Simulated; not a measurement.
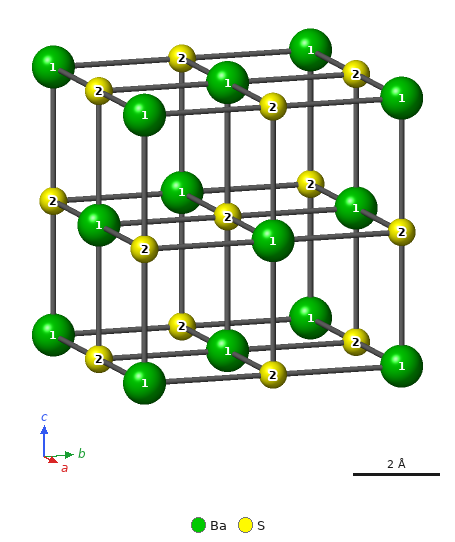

*The input geometry (ball-and-stick view of the cell 4 times as large as that of the calculation, set on its symmetry axes, seen slightly off an axis; atoms are numbered from 1 in the order of the input).*

Near neighbours in the crystal (not all of them lie inside the picture): Ba has 6 S at 3.19 Å; S has 6 Ba at 3.19 Å.

BaS: geometry relaxation (part 1 of 2)

BaS (Fm-3m, 2 atoms in the cell), computed with DFT, PBE, PAW with the program's default frozen-core files, scalar-relativistic, no spin polarisation.

The structure derives from an entry of the Crystallography Open Database. It belongs to a series of runs on one base structure; here: cell and atoms relaxed, PAW files. Figures and captions count atoms from 1; the log counts them from 0 in places.

## Input
```yaml
crystal:
  lattice:
    - [0.0, 3.19375, 3.19375]
    - [3.19375, 0.0, 3.19375]
    - [3.19375, 3.19375, 0.0]
  atoms:
    - { symbol: Ba, position: [0.0, 0.0, 0.0] }
    - { symbol: S, position: [0.5, 0.5, 0.5] }
kpoints:
  mp_grid: { grid: [8, 8, 8] }
scf:
  occupations: { method: fermi_dirac, width: 0.02 }
hamiltonian:
  xc: pbe
  pseudopotentials: { kind: paw }
output:
  forces: true
  stress: true
  write_density: true
  write_potential: true
  elf: true
  volumetric_format: npy
relax:
  f_tol: 0.005
  max_steps: 50
  cell: {}
```

Hardware: 1 thread of Arm Neoverse V1, 24 GiB of memory available, shared host.

Run as:
```bash
dft run input.yaml --threads 1 --pin off --max-ram 2048MiB --backend cpu --events-out ev --progress --plain --runs-dir out
```

## What the program printed
```
Engine: dft, aarch64-unknown-linux-gnu
Pseudopotentials: kind: paw
Pseudopotential: Ba, paw, valence charge 10, recommended cutoff 420 eV (normal), Ba.paw
Pseudopotential: S, paw, valence charge 6, recommended cutoff 420 eV (normal), S.paw
Functional definition: PBE
  parameter kappa = 0.804
  parameter beta = 0.06672455060314922
  exchange = pbe_x(kappa = kappa, mu = beta*pi^2/3)
  correlation = pbe_c(beta = beta)
Crystal: 2 atoms, lattice volume = 65.153 Å³
Basis set: ecut = 420 eV, 1243 PW (Γ), exchange–correlation on 64×64×64 points (8 copies of the dense FFT grid, shifted against one another)
Bands: 12, of which v1, the nominal top of the filled ones, is band 8 counted from 1 (7 counted from 0)
Symmetry: 48 space group operations
Space group: Fm-3m (ITA 225), of the structure as read, at distance tolerance 4.0e-5 Å
k-points: 29 of 512
Non-local potential: Ba, projectors of the file, l = 0: 3, l = 1: 2, l = 2: 2, l = 3: 2
Non-local potential: S, projectors of the file, l = 0: 2, l = 1: 2, l = 2: 2
PAW form: soft (Blöchl's): semilocal exchange-correlation on the pseudo side does not see the compensation charge
PAW one-centre angular grid: Ba, 194 points (default); XC on 64 Gauss nodes
PAW one-centre angular grid: S, 110 points (default); XC on 64 Gauss nodes
Initial density: superposition of atomic densities (neutral atoms: chi_scale 0, normalization atom), corrected by the library's trained network
Initial wavefunctions: pseudopotential atomic-orbital guess
Functional: x = pbe(κ = 0.804, μ = 0.2195149727645171), c = pbe(β = 0.06672455060314922)
SCF iter   1: F=—  HF=-6855.861274 eV  |F-HF|=—  |Δ(HF+E_count)|=         —  Δρ=6.22e-4  dr2=5.97e-4  ethr=1.77e-3  ⟨swp⟩=10.0  Hψ=3009  notcnv=0
preconditioner: auto → none  [insulator: Δε(μ)=2.178 eV  Ē_g=11.940 eV  σ=0.020 eV  W_gap=1.00  n_scr=14 (ndim 8)  ℏωp=17.2 eV  f_vac=0.000  D(μ)=0.00/eV (n_scr^D=0)  ε∞_Penn≈3.1]
SCF iter   2: F=—  HF=-6855.860919 eV  |F-HF|=—  |Δ(HF+E_count)|=   3.55e-4  Δρ=2.04e-4  dr2=3.65e-5  ethr=3.73e-6  ⟨swp⟩=2.1  Hψ=881  notcnv=0
SCF iter   3: F=—  HF=-6855.860928 eV  |F-HF|=—  |Δ(HF+E_count)|=   8.72e-6  Δρ=1.09e-4  dr2=8.50e-6  ethr=2.28e-7  ⟨swp⟩=2.2  Hψ=502  notcnv=0
SCF iter   4: F=—  HF=-6855.860930 eV  |F-HF|=—  |Δ(HF+E_count)|=   2.67e-6  Δρ=7.32e-5  dr2=7.48e-6  ethr=5.31e-8  ⟨swp⟩=2.2  Hψ=510  notcnv=0
SCF iter   5: F=—  HF=-6855.860929 eV  |F-HF|=—  |Δ(HF+E_count)|=   1.17e-6  Δρ=4.60e-5  dr2=2.97e-6  ethr=4.68e-8  ⟨swp⟩=1.0  Hψ=348  notcnv=0
SCF iter   6: F=—  HF=-6855.860928 eV  |F-HF|=—  |Δ(HF+E_count)|=   7.56e-7  Δρ=1.48e-5  dr2=2.93e-7  ethr=1.85e-8  ⟨swp⟩=2.0  Hψ=428  notcnv=0
SCF iter   7: F=-6855.860928 eV  HF=-6855.860928 eV  |F-HF|=1.14e-8  |Δ(HF+E_count)|=   7.66e-8  Δρ=3.23e-6  dr2=1.42e-8  ethr=6.25e-10  ⟨swp⟩=8.5  Hψ=2015  notcnv=0
SCF 1 converged in 7 iterations: F = -6855.860928 eV  dr2 = 1.42e-8
  greatest PAW one-centre occupation: 0.955 electrons in one spin orbital (limit 2), on the Ba atom at site 0 (counted from 0), in its partial waves of l = 0
relax step   1: F+E_penalty+E_count = -6855.86092832 eV  Δ(F+E_penalty+E_count) = +0.000e0 eV  max|allowed force component| = 3.008e-30 eV/Å  Δτ_max = 0.0000 Å  P = +0.834 GPa  Ω = 65.153 Å³  (7 SCF iters, dr2 threshold 1.00e-7 eV, accepted)
Crystal: 2 atoms, lattice volume = 66.772 Å³
Basis set: ecut = 420 eV, 1291 PW (Γ), exchange–correlation on 64×64×64 points (8 copies of the dense FFT grid, shifted against one another)
Initial density: handed on by an earlier stage of this run
Initial wavefunctions: those handed on with the density
iter 1 solved again at ethr=1.64e-6 eV; its pass at ethr=3.10e-3 eV (dr2=2.62e-4 eV) is discarded
SCF iter   1: F=—  HF=-6855.863778 eV  |F-HF|=—  |Δ(HF+E_count)|=         —  Δρ=4.43e-4  dr2=2.52e-4  ethr=1.64e-6  ⟨swp⟩=2.0  Hψ=3340  notcnv=0
preconditioner: auto → none  [insulator: Δε(μ)=2.257 eV  Ē_g=11.905 eV  σ=0.020 eV  W_gap=1.00  n_scr=14 (ndim 8)  ℏωp=17.0 eV  f_vac=0.000  D(μ)=0.00/eV (n_scr^D=0)  ε∞_Penn≈3.0]
SCF iter   2: F=—  HF=-6855.863841 eV  |F-HF|=—  |Δ(HF+E_count)|=   6.33e-5  Δρ=2.79e-4  dr2=7.20e-5  ethr=1.58e-6  ⟨swp⟩=3.0  Hψ=584  notcnv=0
SCF iter   3: F=—  HF=-6855.863869 eV  |F-HF|=—  |Δ(HF+E_count)|=   2.79e-5  Δρ=1.25e-4  dr2=1.28e-5  ethr=4.50e-7  ⟨swp⟩=2.0  Hψ=436  notcnv=0
SCF iter   4: F=—  HF=-6855.863885 eV  |F-HF|=—  |Δ(HF+E_count)|=   1.57e-5  Δρ=1.75e-5  dr2=3.02e-7  ethr=8.03e-8  ⟨swp⟩=2.8  Hψ=551  notcnv=0
SCF iter   5: F=-6855.863885 eV  HF=-6855.863885 eV  |F-HF|=1.16e-8  |Δ(HF+E_count)|=   4.84e-7  Δρ=3.49e-6  dr2=7.77e-9  ethr=1.25e-9  ⟨swp⟩=8.8  Hψ=2130  notcnv=0
SCF 2 converged in 5 iterations: F = -6855.863885 eV  dr2 = 7.77e-9
relax step   2: F+E_penalty+E_count = -6855.86388541 eV  Δ(F+E_penalty+E_count) = -2.957e-3 eV  max|allowed force component| = 6.574e-31 eV/Å  Δτ_max = 0.0000 Å  P = -0.223 GPa  Ω = 66.772 Å³  energy of the carried Pulay correction = -1.586e-5 eV  (5 SCF iters, dr2 threshold 2.00e-7 eV, accepted)
Crystal: 2 atoms, lattice volume = 66.424 Å³
iter 1 solved again at ethr=9.38e-8 eV; its pass at ethr=3.10e-3 eV (dr2=1.50e-5 eV) is discarded
SCF iter   1: F=—  HF=-6855.864145 eV  |F-HF|=—  |Δ(HF+E_count)|=         —  Δρ=9.58e-5  dr2=1.18e-5  ethr=9.38e-8  ⟨swp⟩=2.1  Hψ=3063  notcnv=0
preconditioner: auto → none  [insulator: Δε(μ)=2.230 eV  Ē_g=11.910 eV  σ=0.020 eV  W_gap=1.00  n_scr=14 (ndim 8)  ℏωp=17.0 eV  f_vac=0.000  D(μ)=0.00/eV (n_scr^D=0)  ε∞_Penn≈3.0]
SCF iter   2: F=—  HF=-6855.864138 eV  |F-HF|=—  |Δ(HF+E_count)|=   6.51e-6  Δρ=6.01e-5  dr2=3.28e-6  ethr=7.40e-8  ⟨swp⟩=3.0  Hψ=567  notcnv=0
SCF iter   3: F=—  HF=-6855.864139 eV  |F-HF|=—  |Δ(HF+E_count)|=   1.36e-6  Δρ=2.65e-5  dr2=5.80e-7  ethr=2.05e-8  ⟨swp⟩=2.0  Hψ=438  notcnv=0
SCF iter   4: F=-6855.864140 eV  HF=-6855.864140 eV  |F-HF|=1.87e-8  |Δ(HF+E_count)|=   5.97e-7  Δρ=4.10e-6  dr2=1.41e-8  ethr=7.77e-10  ⟨swp⟩=7.4  Hψ=2227  notcnv=0
SCF 3 converged in 4 iterations: F = -6855.864140 eV  dr2 = 1.41e-8
relax step   3: F+E_penalty+E_count = -6855.86414000 eV  Δ(F+E_penalty+E_count) = -2.546e-4 eV  max|allowed force component| = 2.227e-30 eV/Å  Δτ_max = 0.0000 Å  P = -0.007 GPa  Ω = 66.424 Å³  energy of the carried Pulay correction = -1.248e-5 eV  (4 SCF iters, dr2 threshold 1.24e-7 eV, accepted)
Initial wavefunctions: pseudopotential atomic-orbital guess (no wavefunctions were taken with the density)
iter 1 solved again at ethr=1.81e-6 eV; its pass at ethr=3.10e-3 eV (dr2=2.89e-4 eV) is discarded
SCF iter   1: F=—  HF=-6855.864159 eV  |F-HF|=—  |Δ(HF+E_count)|=         —  Δρ=6.72e-6  dr2=2.46e-8  ethr=1.81e-6  ⟨swp⟩=2.1  Hψ=3772  notcnv=0
eigensolver tolerance schedule: the retry pair's looser diagonalisation over-reported the residual by 11740.85 of it (diagonalisation noise at an unbounded share of the residual, at the tolerance the schedule requests for it); recorded, not acted on — ethr = c·dr2/N_el stays at c = 1.0e-1
preconditioner: auto → none  [insulator: Δε(μ)=2.234 eV  Ē_g=11.911 eV  σ=0.020 eV  W_gap=1.00  n_scr=14 (ndim 8)  ℏωp=17.0 eV  f_vac=0.000  D(μ)=0.00/eV (n_scr^D=0)  ε∞_Penn≈3.0]
SCF iter   2: F=—  HF=-6855.864152 eV  |F-HF|=—  |Δ(HF+E_count)|=   6.98e-6  Δρ=3.79e-6  dr2=8.43e-9  ethr=1.54e-10  ⟨swp⟩=3.1  Hψ=779  notcnv=0
SCF iter   3: F=—  HF=-6855.864152 eV  |F-HF|=—  |Δ(HF+E_count)|=   4.06e-8  Δρ=1.89e-6  dr2=1.73e-9  ethr=5.27e-11  ⟨swp⟩=2.4  Hψ=475  notcnv=0
SCF iter   4: F=—  HF=-6855.864152 eV  |F-HF|=—  |Δ(HF+E_count)|=   2.25e-8  Δρ=8.27e-7  dr2=4.17e-10  ethr=1.08e-11  ⟨swp⟩=2.0  Hψ=551  notcnv=0
SCF iter   5: F=—  HF=-6855.864152 eV  |F-HF|=—  |Δ(HF+E_count)|=   2.63e-9  Δρ=3.03e-7  dr2=1.16e-10  ethr=2.60e-12  ⟨swp⟩=2.4  Hψ=503  notcnv=0
SCF iter   6: F=-6855.864152 eV  HF=-6855.864152 eV  |F-HF|=2.73e-12  |Δ(HF+E_count)|=  2.55e-11  Δρ=6.95e-8  dr2=5.61e-12  ethr=1.00e-12  ⟨swp⟩=4.1  Hψ=1721  notcnv=0
SCF 4 converged in 6 iterations: F = -6855.864152 eV  dr2 = 5.61e-12
relax step   4: F+E_penalty+E_count = -6855.86415217 eV  Δ(F+E_penalty+E_count) = -1.217e-5 eV  max|allowed force component| = 2.860e-30 eV/Å  Δτ_max = 0.0000 Å  P = -0.007 GPa  Ω = 66.424 Å³  stress off target by 7.30e-3 GPa  SCF on the basis re-selected at this cell (its energy is not comparable with the rows above)  (6 SCF iters)
```

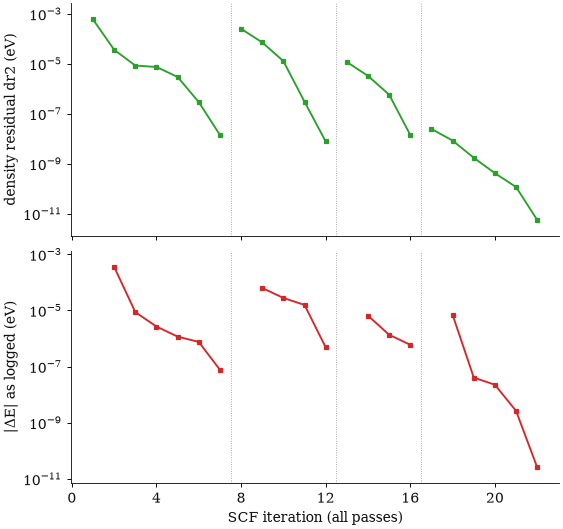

*Convergence of the self-consistent field: density residual dr2 and size of the energy change against the SCF iteration. The dotted lines part the SCF passes of the relaxation: geometry steps, rejected trials and re-solves on a re-selected basis.*

The passes take 7, 5, 4 and 6 iterations.

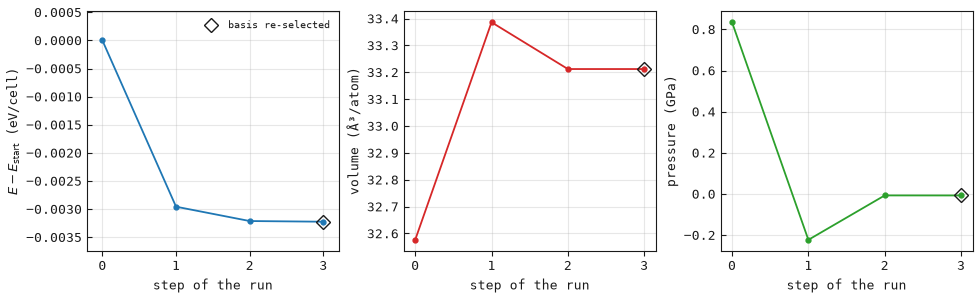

*Progress of the relaxation, step by step (the first geometry is step 0 here and step 1 in the log).*

Timing: the run behind this (2 atoms in its input) needed 6.8 s (wall time) on one thread of Arm Neoverse V1. The machine was shared with other jobs. The program was a development build.
